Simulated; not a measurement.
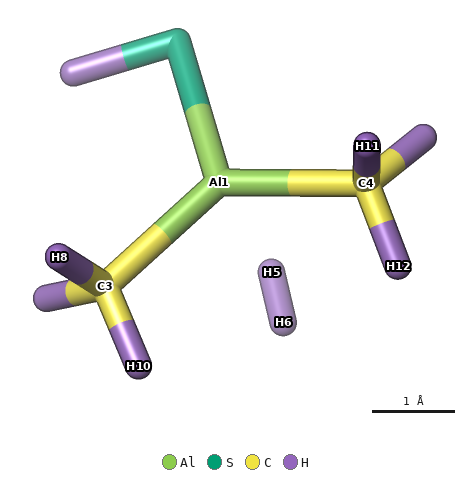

Fig. 1: The structure as given in the input (stick view, seen at a tilt; atoms are numbered from 1 in the order of the input). Sticks mark near contacts. Bond lengths as drawn: Al–C 1.95 Å, Al–S 2.20 Å, C–H 1.09 to 1.10 Å, H–H 0.75 Å and H–S 1.34 Å.

Run report: C₂H₉AlS, nudged elastic band

C₂H₉AlS, computed with RKS PBE0-D4/def2-SVP.

Figures and captions count atoms from 1; the log counts them from 0 in places.

**The program's output**
```
Functional definition: PBE0
  name "PBE0"
  cite "Adamo & Barone, J. Chem. Phys. 110, 6158 (1999) doi:10.1063/1.478522"
  cite "Perdew, Burke & Ernzerhof, Phys. Rev. Lett. 77, 3865 (1996) doi:10.1103/PhysRevLett.77.3865"
  parent pbe
  parameter a = 0.25
  parameter kappa = 0.804
  parameter beta = 0.06672455060314922
  exchange = (1 - a)*pbe_x(kappa = kappa, mu = beta*pi^2/3) + a*exact_x
  correlation = pbe_c(beta = beta)
1157 factors; integrals over basis functions are off by at most 4.7e-4 eV
mean field evaluation 1: about -19628.3610 eV, gradient 6.0e1 eV
mean field evaluation 2: about -19626.0043 eV, gradient 6.4e1 eV
mean field evaluation 4: about -19637.3114 eV, gradient 1.9e0 eV
mean field evaluation 8: about -19637.3333 eV, gradient 5.2e-2 eV
mean field -19637.33334226 eV, -721.6586896654 hartree, gradient 3.8e-5 eV, S^2 0.000000; 0 other end points of the search recorded, 0 dependent functions left out
the calculation of the forces begins
reference -19637.33337158 eV, -721.6586907430 hartree; 25, 25 occupied and 84, 84 virtual orbitals, 1157 factors
1158 factors; integrals over basis functions are off by at most 1.1e-3 eV
mean field evaluation 16: about -19627.3372 eV, gradient 6.1e1 eV
mean field -19636.76017398 eV, -721.6376261198 hartree, gradient 4.0e-5 eV, S^2 0.000000; 0 other end points of the search recorded, 0 dependent functions left out
[... from here on the field's lines of each further geometry are left out, up to the last ...]
WARN: NEB end point (image 0): max|allowed force component| = 3.616e-1 eV/Å (the criterion of neb.relax_end_points is 1.000e-2). That is over neb.f_tol: it is no minimum, so the barrier can be far off. Relax it first
WARN: NEB end point (image 6): max|allowed force component| = 2.657e-1 eV/Å (the criterion of neb.relax_end_points is 1.000e-2). That is over neb.f_tol: it is no minimum, so the barrier can be far off. Relax it first
NEB iter   1: max|band force component| = 3.840e0 eV/Å  barrier→ = 3.7348 eV  barrier← = 3.1645 eV  Δτ_max = 0.2000 Å  (184 SCF iters)
NEB iter   2: max|band force component| = 2.761e0 eV/Å  barrier→ = 2.6283 eV  barrier← = 2.0581 eV  Δτ_max = 0.2000 Å  (140 SCF iters)
NEB iter   3: max|band force component| = 2.939e0 eV/Å  barrier→ = 2.0408 eV  barrier← = 1.4705 eV  Δτ_max = 0.2000 Å  (135 SCF iters)
NEB iter   4: max|band force component| = 4.041e0 eV/Å  barrier→ = 1.2395 eV  barrier← = 0.6693 eV  Δτ_max = 0.1020 Å  (132 SCF iters)
NEB iter   5: max|band force component| = 6.429e-1 eV/Å  barrier→ = 1.0083 eV  barrier← = 0.4380 eV  Δτ_max = 0.2000 Å  (131 SCF iters)
NEB iter   6: max|band force component| = 9.046e-1 eV/Å  barrier→ = 0.9858 eV  barrier← = 0.4156 eV  Δτ_max = 0.0998 Å  (129 SCF iters)
NEB iter   7: max|band force component| = 2.024e-1 eV/Å  barrier→ = 0.9136 eV  barrier← = 0.3434 eV  CI = image 3  Δτ_max = 0.0725 Å  (131 SCF iters)
NEB iter   8: max|band force component| = 1.927e-1 eV/Å  barrier→ = 0.9189 eV  barrier← = 0.3486 eV  CI = image 3  Δτ_max = 0.0285 Å  (126 SCF iters)
NEB iter   9: max|band force component| = 6.933e-2 eV/Å  barrier→ = 0.9153 eV  barrier← = 0.3450 eV  CI = image 3  Δτ_max = 0.0394 Å  (127 SCF iters)
NEB iter  10: max|band force component| = 5.621e-2 eV/Å  barrier→ = 0.9137 eV  barrier← = 0.3434 eV  CI = image 3  Δτ_max = 0.0218 Å  (121 SCF iters)
the calculation of the forces begins
reference -19636.76650958 eV, -721.6378589487 hartree; 25, 25 occupied and 84, 84 virtual orbitals, 1158 factors
these checks for a lower state are left out or cut short: stability, starts, cluster_reference, orbital_swaps, neighbouring_geometries, increment
1158 factors; integrals over basis functions are off by at most 1.1e-3 eV
mean field -19636.76472080 eV, -721.6377932124 hartree, gradient 2.1e-6 eV, S^2 0.000000; 0 other end points of the search recorded, 0 dependent functions left out
the calculation of the forces begins
reference -19636.76475108 eV, -721.6377943250 hartree; 25, 25 occupied and 84, 84 virtual orbitals, 1158 factors
NEB iter  11: max|band force component| = 4.274e-2 eV/Å  barrier→ = 0.9130 eV  barrier← = 0.3428 eV  CI = image 3  CI's point: of a kind that is not told: the force calls were inconclusive, a negative curvature could not be distinguished from the path's own, the only one lies far off the path, or fixed occupations may fill a level only in part  Δτ_max = 0.0000 Å  (898 SCF iters)
```

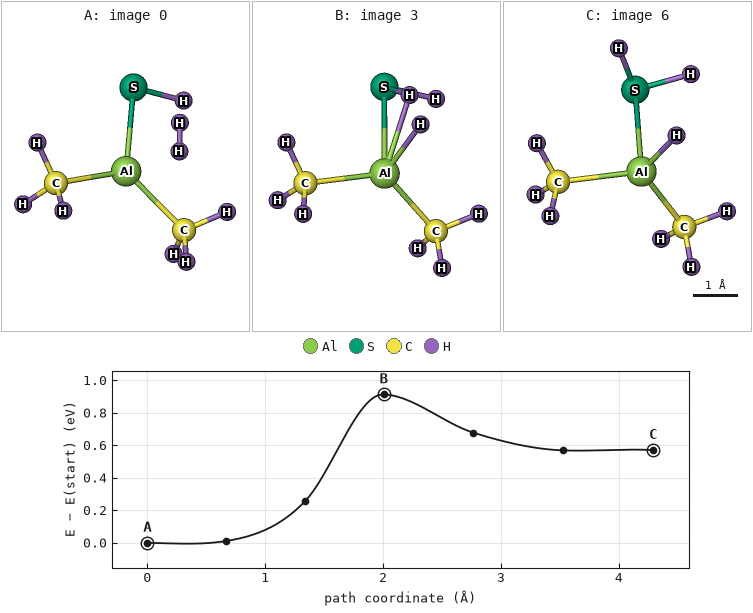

Fig. 2: Images of the last band (counted from 0; ball-and-stick, seen at a tilt) above the energy along the path; the line is a cubic interpolation that uses the forces. The highest image is number 3, 0.913 eV above the start and 0.343 eV above the end (the climbing image); the end lies 0.570 eV above the start. The path is 4.29 Å long. The band converged in 11 iterations. The end points carry forces over 0.1 eV/Å, so they aren't fully relaxed minima and the barriers are approximate.

```
Total energy: -19636.63338514 eV, -721.6329667158 hartree
Atom 0 at    -0.111313    -0.147430    -0.178408 Å, force     0.020744     0.006071    -0.052009 eV/Å
Atom 1 at     1.757414     1.278988    -0.969707 Å, force    -0.032372    -0.028517    -0.003600 eV/Å
Atom 2 at    -1.321537     0.942439     0.903576 Å, force     0.014812     0.002765     0.006009 eV/Å
Atom 3 at     0.674137    -1.882370     0.254686 Å, force    -0.005722     0.005559     0.006838 eV/Å
Atom 4 at     0.591064     0.632493    -1.775518 Å, force     0.014777     0.032741     0.019718 eV/Å
Atom 5 at    -0.437046    -0.018856    -1.849554 Å, force    -0.003808    -0.014047     0.030317 eV/Å
Atom 6 at     1.061744     2.430550    -0.838911 Å, force     0.003018     0.003884    -0.006749 eV/Å
Atom 7 at    -0.842021     1.232996     1.853565 Å, force    -0.002392     0.001652     0.005808 eV/Å
Atom 8 at    -1.632033     1.866685     0.390668 Å, force    -0.005945     0.009160    -0.004139 eV/Å
Atom 9 at    -2.239380     0.388172     1.161105 Å, force    -0.010891    -0.004111    -0.003003 eV/Å
Atom 10 at     1.239962    -1.835074     1.199883 Å, force     0.003285    -0.003686     0.007054 eV/Å
Atom 11 at    -0.104445    -2.653555     0.377505 Å, force    -0.003306    -0.008509    -0.000590 eV/Å
Atom 12 at     1.363354    -2.234937    -0.528889 Å, force     0.007800    -0.002963    -0.005653 eV/Å
Dipole moment:    -0.083627     0.177345     0.033900 e Å
```

**The last band as extended XYZ (Å, eV, eV/Å)**
```
13
Properties=species:S:1:pos:R:3:forces:R:3 image=0 energy=-19637.54638
Al    0.3950    0.1383    0.1573    0.0032  -0.0384  -0.0130
S     2.0417    1.3457   -0.6701    0.1121  -0.1535  -0.0370
C    -1.2127    1.0449    0.7891    0.2110  -0.1175  -0.0986
C     0.7659   -1.7615    0.3798   -0.0555   0.2542  -0.0485
H    -0.3467   -0.0689   -2.2336    0.3616   0.2338  -0.1453
H    -0.9395   -0.4504   -1.9727   -0.3403  -0.2257   0.1743
H     1.3777    2.5085   -0.5603   -0.0821   0.2004   0.0073
H    -1.0698    1.4022    1.8147    0.0359   0.0936   0.2677
H    -1.4655    1.9161    0.1788   -0.0797   0.2431  -0.1572
H    -2.0789    0.3770    0.8006   -0.2306  -0.1770   0.0043
H     1.1381   -1.9616    1.3904    0.0954  -0.0474   0.2635
H    -0.1319   -2.3719    0.2453   -0.2401  -0.1658  -0.0318
H     1.5266   -2.1182   -0.3194    0.2090  -0.1001  -0.1857
13
Properties=species:S:1:pos:R:3:forces:R:3 image=1 energy=-19637.53559
Al    0.3097    0.0915    0.1062    0.0311   0.0141   0.0231
S     1.9932    1.3457   -0.6107    0.0187   0.0109   0.0175
C    -1.2838    0.9877    0.8001    0.0132   0.0074  -0.0086
C     0.7164   -1.8042    0.3361    0.0066   0.0100   0.0023
H    -0.0070    0.1815   -2.1088   -0.0531  -0.0304  -0.0286
H    -0.6373   -0.2505   -2.0187   -0.0460  -0.0343  -0.0061
H     1.2647    2.4834   -0.6482    0.0268   0.0189   0.0356
H    -1.0481    1.3622    1.8123   -0.0229   0.0094   0.0083
H    -1.5940    1.8628    0.2065    0.0074  -0.0040  -0.0109
H    -2.1537    0.3188    0.9024    0.0144  -0.0130  -0.0236
H     1.2320   -1.9422    1.3026    0.0051  -0.0211   0.0054
H    -0.1830   -2.4410    0.3621   -0.0046   0.0216  -0.0119
H     1.3909   -2.1957   -0.4419    0.0033   0.0105  -0.0025
13
Properties=species:S:1:pos:R:3:forces:R:3 image=2 energy=-19637.29229
Al    0.1533    0.0055   -0.0139    0.3366   0.1700   0.2056
S     1.8850    1.3077   -0.6929    0.1084   0.0584   0.3143
C    -1.3334    0.9504    0.8346    0.0276   0.0089  -0.0206
C     0.6748   -1.8539    0.2814   -0.0033   0.0298  -0.0083
H     0.2689    0.3868   -1.9392   -0.4689  -0.2893  -0.2244
H    -0.4066   -0.0414   -1.9920   -0.0458  -0.0117  -0.1611
H     1.1210    2.4197   -0.7946    0.0569   0.0112   0.0438
H    -0.9324    1.2709    1.8149   -0.0487   0.0230  -0.0054
H    -1.6387    1.8697    0.3099    0.0056  -0.0031  -0.0206
H    -2.2387    0.3578    1.0417    0.0443  -0.0542  -0.0657
H     1.2125   -1.8590    1.2477    0.0151  -0.0450  -0.0103
H    -0.1477   -2.5813    0.3755   -0.0345   0.0859  -0.0339
H     1.3820   -2.2327   -0.4732    0.0068   0.0162  -0.0133
13
Properties=species:S:1:pos:R:3:forces:R:3 image=3 energy=-19636.63336
Al   -0.1113   -0.1474   -0.1784    0.0207   0.0061  -0.0520
S     1.7574    1.2790   -0.9697   -0.0324  -0.0285  -0.0036
C    -1.3215    0.9424    0.9036    0.0148   0.0028   0.0060
C     0.6741   -1.8824    0.2547   -0.0057   0.0056   0.0068
H     0.5911    0.6325   -1.7755    0.0148   0.0327   0.0197
H    -0.4370   -0.0189   -1.8496   -0.0038  -0.0140   0.0303
H     1.0617    2.4306   -0.8389    0.0030   0.0039  -0.0067
H    -0.8420    1.2330    1.8536   -0.0024   0.0017   0.0058
H    -1.6320    1.8667    0.3907   -0.0059   0.0092  -0.0041
H    -2.2394    0.3882    1.1611   -0.0109  -0.0041  -0.0030
H     1.2400   -1.8351    1.1999    0.0033  -0.0037   0.0071
H    -0.1044   -2.6536    0.3775   -0.0033  -0.0085  -0.0006
H     1.3634   -2.2349   -0.5289    0.0078  -0.0030  -0.0057
13
Properties=species:S:1:pos:R:3:forces:R:3 image=4 energy=-19636.86896
Al   -0.3057   -0.2494   -0.2641   -0.0494  -0.0244  -0.0354
S     1.7187    1.2774   -0.9932   -0.0186  -0.0050   0.0129
C    -1.2787    0.9244    0.9806    0.0132  -0.0108   0.0159
C     0.6474   -1.8878    0.2541   -0.0036  -0.0004   0.0080
H     0.9886    0.9389   -2.0871    0.1515   0.1033  -0.0878
H    -0.7832   -0.1834   -1.8078   -0.0971  -0.0593   0.0092
H     1.0453    2.4392   -0.8394    0.0009   0.0093   0.0047
H    -0.7168    1.1755    1.8956    0.0116  -0.0156  -0.0011
H    -1.5878    1.8690    0.5014    0.0042  -0.0019   0.0100
H    -2.2082    0.4242    1.3059   -0.0091   0.0093   0.0179
H     1.2372   -1.7916    1.1801   -0.0079   0.0148   0.0135
H    -0.0825   -2.7002    0.4174    0.0071  -0.0223   0.0174
H     1.3256   -2.2362   -0.5434   -0.0027   0.0031   0.0149
13
Properties=species:S:1:pos:R:3:forces:R:3 image=5 energy=-19636.97788
Al   -0.4236   -0.2678   -0.3162   -0.0060  -0.0018  -0.0043
S     1.6240    1.2611   -0.9048   -0.0049   0.0016   0.0053
C    -1.2354    0.9140    1.0402    0.0034   0.0000  -0.0002
C     0.5726   -1.8803    0.2242    0.0014   0.0029  -0.0014
H     1.5656    1.0333   -2.2352    0.0286   0.0055  -0.0061
H    -1.0516   -0.2355   -1.7968   -0.0108  -0.0034   0.0007
H     0.9269    2.4146   -1.0032   -0.0066  -0.0006  -0.0078
H    -0.5775    1.1013    1.9060    0.0039  -0.0042   0.0002
H    -1.5397    1.8917    0.6286   -0.0007  -0.0001   0.0053
H    -2.1542    0.4507    1.4419   -0.0016  -0.0023   0.0049
H     1.1854   -1.7222    1.1276   -0.0022   0.0055  -0.0002
H    -0.1300   -2.7000    0.4576   -0.0029  -0.0024   0.0026
H     1.2372   -2.2609   -0.5700   -0.0018  -0.0008   0.0010
13
Properties=species:S:1:pos:R:3:forces:R:3 image=6 energy=-19636.97611
Al   -0.4724   -0.1914   -0.2925   -0.0499  -0.0436   0.0325
S     1.5746    1.2658   -0.8842    0.0941  -0.0173   0.2257
C    -1.2012    0.9605    1.1287    0.1115  -0.1368  -0.2001
C     0.5112   -1.8291    0.1858   -0.1160   0.2313  -0.0770
H     1.8652    0.6502   -2.0428    0.0693  -0.0987  -0.1773
H    -1.1591   -0.1231   -1.7417   -0.0221   0.0012  -0.0446
H     0.8885    2.2420   -1.5023   -0.0955   0.1700  -0.0847
H    -0.5022    1.0969    1.9601    0.1821   0.0286   0.2230
H    -1.4916    1.9526    0.7686   -0.0891   0.2657  -0.0892
H    -2.1057    0.5073    1.5509   -0.2339  -0.1125   0.1082
H     1.1925   -1.6796    1.0296    0.1755   0.0385   0.2286
H    -0.1926   -2.6139    0.4864   -0.1790  -0.2044   0.0757
H     1.0928   -2.2380   -0.6465    0.1529  -0.1219  -0.2207
```

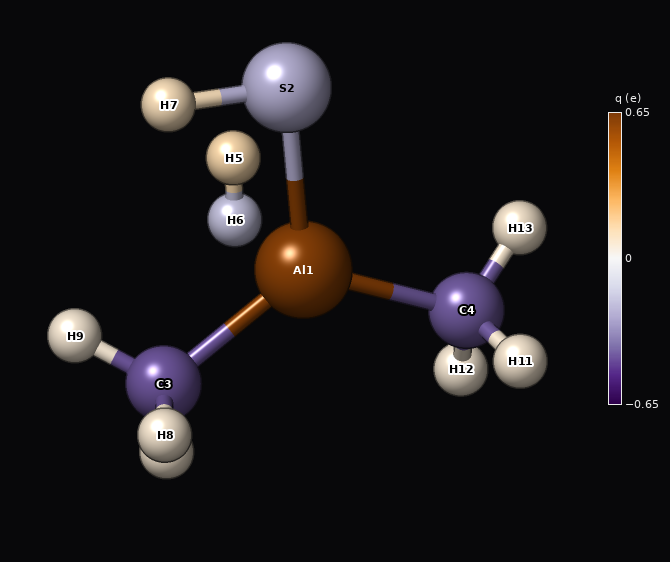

Fig. 3: Mulliken charges, as the colour of each atom (ball-and-stick view, seen at a tilt; atoms are numbered from 1 in the order of the input). By element: Al +0.62, S −0.24, C −0.43 to −0.42 and H −0.19 to +0.14 e.

The run was set up as follows.

**Input**
```yaml
crystal:
  periodic: [false, false, false]
  atoms:
    - {symbol: Al, position_ang: [0.395037, 0.138255, 0.157329]}
    - {symbol: S, position_ang: [2.041688, 1.345734, -0.670133]}
    - {symbol: C, position_ang: [-1.212716, 1.044896, 0.789077]}
    - {symbol: C, position_ang: [0.765918, -1.761539, 0.379794]}
    - {symbol: H, position_ang: [-0.346697, -0.068853, -2.233594]}
    - {symbol: H, position_ang: [-0.939529, -0.450438, -1.972694]}
    - {symbol: H, position_ang: [1.377729, 2.508490, -0.560279]}
    - {symbol: H, position_ang: [-1.069827, 1.402216, 1.814664]}
    - {symbol: H, position_ang: [-1.465472, 1.916066, 0.178843]}
    - {symbol: H, position_ang: [-2.078948, 0.376992, 0.800597]}
    - {symbol: H, position_ang: [1.138054, -1.961628, 1.390424]}
    - {symbol: H, position_ang: [-0.131906, -2.371876, 0.245328]}
    - {symbol: H, position_ang: [1.526569, -2.118214, -0.319356]}
basis:
  gaussian: {orbitals: def2-SVP}
hamiltonian: {xc: pbe0, dispersion: d4}
neb:
  images: 5
  climbing: true
  max_iterations: 40
  initial_path: idpp
  final_atoms:
    - {symbol: Al, position_ang: [-0.429266, -0.234719, -0.325554]}
    - {symbol: S, position_ang: [1.571711, 1.327267, -0.794777]}
    - {symbol: C, position_ang: [-1.361421, 0.927313, 0.962293]}
    - {symbol: C, position_ang: [0.602543, -1.781513, 0.323357]}
    - {symbol: H, position_ang: [2.010076, 0.682359, -1.889126]}
    - {symbol: H, position_ang: [-0.975738, -0.275083, -1.834224]}
    - {symbol: H, position_ang: [0.889587, 2.228217, -1.522000]}
    - {symbol: H, position_ang: [-0.755639, 1.145612, 1.847673]}
    - {symbol: H, position_ang: [-1.676248, 1.881473, 0.527873]}
    - {symbol: H, position_ang: [-2.272773, 0.434201, 1.320042]}
    - {symbol: H, position_ang: [1.188656, -1.550789, 1.218690]}
    - {symbol: H, position_ang: [-0.077377, -2.597226, 0.595364]}
    - {symbol: H, position_ang: [1.285791, -2.187013, -0.429612]}
```

Launched with:
```bash
dft run in.yaml --threads 4 --pin off --events-out ev --progress --plain --max-ram 9574MiB
```

**Results in brief**

| quantity | value |
| --- | --- |
| outcome | converged |
| highest image above the start | 0.913 eV |
| highest image above the end | 0.343 eV |
| dipole moment (one image of the band) | 0.96 D |
| hardware | 4 threads of Arm Neoverse V2, 23 GiB of memory available, shared host |
| wall time | 1.8 min (CPU time 6.6 min) |
| peak memory | 0.6 GiB |
